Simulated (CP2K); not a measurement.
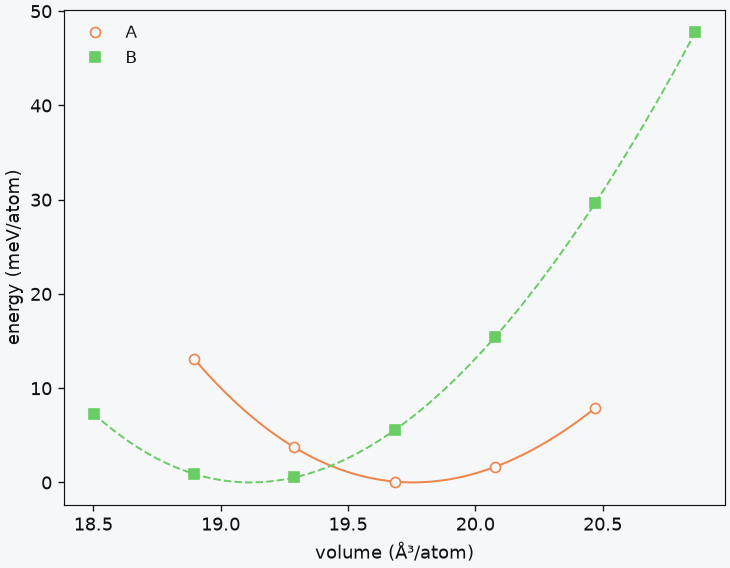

The figure compares two calculations of the energy against volume, each curve from its own zero. The first is for GdO, space group F-43m (No. 216).

The cell holds 2 atoms.

Calculation (CP2K 2026.2): DFT in Gaussian orbitals with a plane-wave density, collinear spins; energies at scaled volumes of the given cell, shape and fractions fixed, counted from the fit's minimum, third-order Birch-Murnaghan fit. Level: PBEsol, collinear spin.

| setting | value |
| --- | --- |
| k mesh | 9×9×9 |
| occupations | Fermi–Dirac |
| smearing width | 0.05 eV |
| potentials | GTH PBE with UZH DZVP basis |
| density cutoff | 8163 eV |
| program settings | ngrids 4, basis sets Gd DZVP-MOLOPT-SR-GTH-q18, basis sets O DZVP-MOLOPT-PBE-GTH-q6, cutoff ry 600 Ry, rel cutoff ry 60 Ry |

In the second, the level changes from PBEsol to PBE.

Q: Which of A and B is the second calculation, and what did the change do?

A: A. The equilibrium volume rises from 19.12 to 19.76 Å³/atom (+3.3 %) and the bulk modulus falls from 112 to 104 GPa (−7.1 %).

V0 and the bulk modulus come from third-order Birch–Murnaghan fits.

Wall time of the runs with 2 atoms in the input: PBE equation of state, 57 min; PBEsol equation of state, 64 min. They ran on 4 threads of Arm Neoverse N1. Each time covers all that its run computed. The hosts were shared with other jobs, which can slow a run.
